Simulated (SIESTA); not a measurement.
**Li$_{2}$Se: 7 runs along one coordinate**

System: Li$_{2}$Se (Fm-3m, 3 atoms in the cell).
Method: Kohn-Sham DFT of a periodic cell, PBEsol, PseudoDojo 0.4 standard, converted to PSML, no spin polarisation (SIESTA 5.4.2).

The 7 runs differ only in the geometry, by an even scaling of the cell at fixed fractional positions. The structure derives from an entry of the Crystallography Open Database.

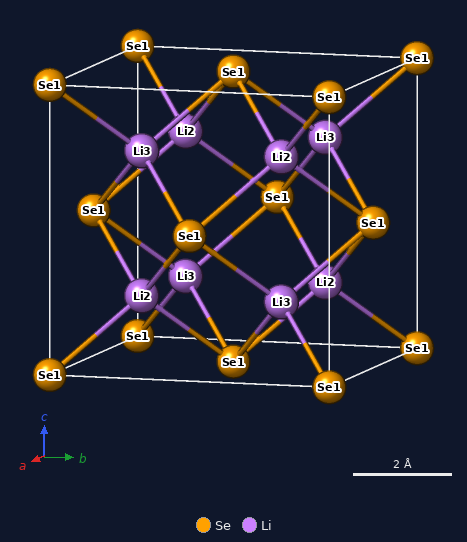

Figure 1. The structure of run 4 (ball-and-stick view of the cell 4 times as large as that of the calculation, set on its symmetry axes, seen slightly off an axis; atoms are numbered from 1 in the order of the input). An atom can appear more than once, as a periodic image.

### Input of run 4
```
SystemName                      Li2Se
SystemLabel                     Li2Se
NumberOfSpecies                 2
NumberOfAtoms                   3
%block ChemicalSpeciesLabel
  1  34 Se
  2   3 Li
%endblock ChemicalSpeciesLabel

LatticeConstant                 1.0 Ang
%block LatticeVectors
     0.0000000000     3.0025000000     3.0025000000
     3.0025000000     0.0000000000     3.0025000000
     3.0025000000     3.0025000000     0.0000000000
%endblock LatticeVectors
AtomicCoordinatesFormat         Fractional
%block AtomicCoordinatesAndAtomicSpecies
     0.0000000000     0.0000000000     0.0000000000  1  Se
     0.7500000000     0.7500000000     0.7500000000  2  Li
     0.2500000000     0.2500000000     0.2500000000  2  Li
%endblock AtomicCoordinatesAndAtomicSpecies

%block kgrid.MonkhorstPack
    8   0   0  0.0
    0   8   0  0.0
    0   0   8  0.0
%endblock kgrid.MonkhorstPack
XC.Functional                   GGA
XC.Authors                      PBEsol
PAO.BasisSize                   DZP
PAO.EnergyShift                 0.003 Ry
Mesh.Cutoff                     800 Ry
OccupationFunction              FD
ElectronicTemperature           0.05 eV
MaxSCFIterations                120
SCF.MustConverge                false
SCF.Mixer.Method                Pulay
SCF.Mixer.Weight                0.25
SCF.Mixer.History               8
SCF.DM.Tolerance                5.0e-05
SCF.H.Tolerance                 1.0e-03 eV
WriteForces                     true
Charge.Mulliken                 end
Charge.Hirshfeld                end
Charge.Voronoi                  end
SaveRho                         true
SaveElectrostaticPotential      true
%block PAO.PolarizationScheme
  Li non-perturbative
%endblock PAO.PolarizationScheme
%block PAO.Basis
  Se 4
  n=4 0 2
    5.129 0.000
  n=4 1 2
    6.708 0.000
  n=3 2 2
    2.662 0.000
  n=4 2 1
    6.708
  Li 3
  n=1 0 2
    2.788 0.000
  n=2 0 2
    9.500 0.000
  n=2 1 1
    9.500
%endblock PAO.Basis
```

Command:
```bash
siesta < Li2Se.fdf > Li2Se.out 2>&1
```

Run 5 has the same physical settings and fractional positions; its lattice vectors (Å) are:
```
   0.000000    3.022385    3.022385
   3.022385    0.000000    3.022385
   3.022385    3.022385    0.000000
```

### Results, with one run withheld

```csv
run,volume per atom (Å³),"free energy per atom, from the lowest run given (meV)",pressure (GPa),gap on the mesh (eV)
1,16.962,4.41,1.78,2.96
2,17.323,1.31,0.98,2.97
3,17.684,0.00,0.19,2.98
4,18.045,0.35,−0.48,2.99
5,18.406,?,?,?
6,18.767,5.03,−1.58,3.01
7,19.128,9.56,−2.11,3.01
```

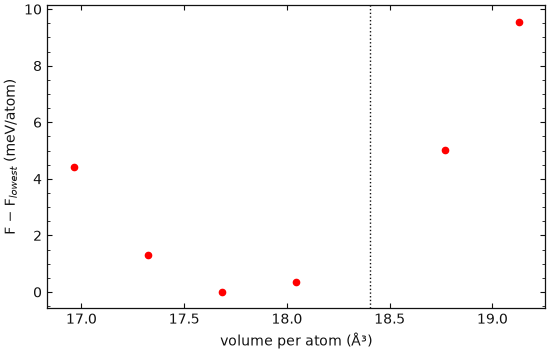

Figure 2. Free energy per atom of the runs given; the dotted line marks run 5.

Estimate the energy of run 5 from the others.

A cubic polynomial in V^(−2/3) (the Birch–Murnaghan form), fitted to the 6 runs given, misses them by at most 0.09 meV per atom. With x = V^(−2/3) − 0.14582 Å⁻², it reads F = 0.065998 − 329.75 x + 2.0012e+05 x² − 1.209e+06 x³ (meV per atom). At run 5 it gives 1.99 meV per atom, and the run itself gives 2.09. The slope of the fit gives a pressure −dF/dV of −1.08 GPa there, and the run prints −1.04 GPa. The fit has its minimum at 17.806 Å³ per atom, where V d²F/dV² gives 33.9 GPa: the bulk modulus at this level, since symmetry fixes the shape and the positions. The gap on the mesh goes, without turning, from 2.96 eV in run 1 to 3.01 eV in run 7; run 5 has 3.00 eV. These are gaps of this functional on this mesh, which can miss the band edges; they aren't the measured gap.

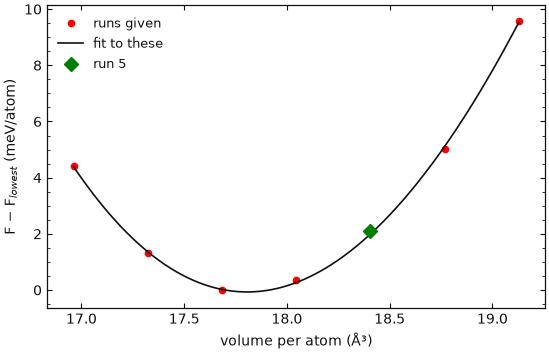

Figure 3. The fit and the withheld run.

### Some lines of the output (run 5)
```
[...]
outcell: Cell volume (Ang**3)        :     55.2178
stepf: Fermi-Dirac step function
siesta: Etot    =     -3687.977224
siesta: FreeEng =     -3687.977224
        iscf     Eharris(eV)        E_KS(eV)     FreeEng(eV)     dDmax    Ef(eV) dHmax(eV)
siesta: E_KS(eV) =            -3688.0165
siesta: E_KS - E_eggbox =     -3688.0165
siesta: Etot    =     -3688.016524
siesta: FreeEng =     -3688.016524
siesta:         Fermi =      -6.025437
siesta: Cell volume =         55.217815 Ang**3
    Orbital volume contribution        =           3.929508 eV
```

Notes: Points of doubt noted for this run: mulliken charges of long orbitals. With a small basis of atomic orbitals these values can differ much from converged plane-wave results.

Run times: 7 timed runs behind this (PBEsol single point; inputs of 3 atoms) took 40 to 47 s of wall time each (median 45 s), on one thread of Arm Neoverse V1. Launch command of the longest: `siesta Li2Se.fdf > Li2Se.out 2>&1`. The hosts were shared with other jobs, which can slow a run.
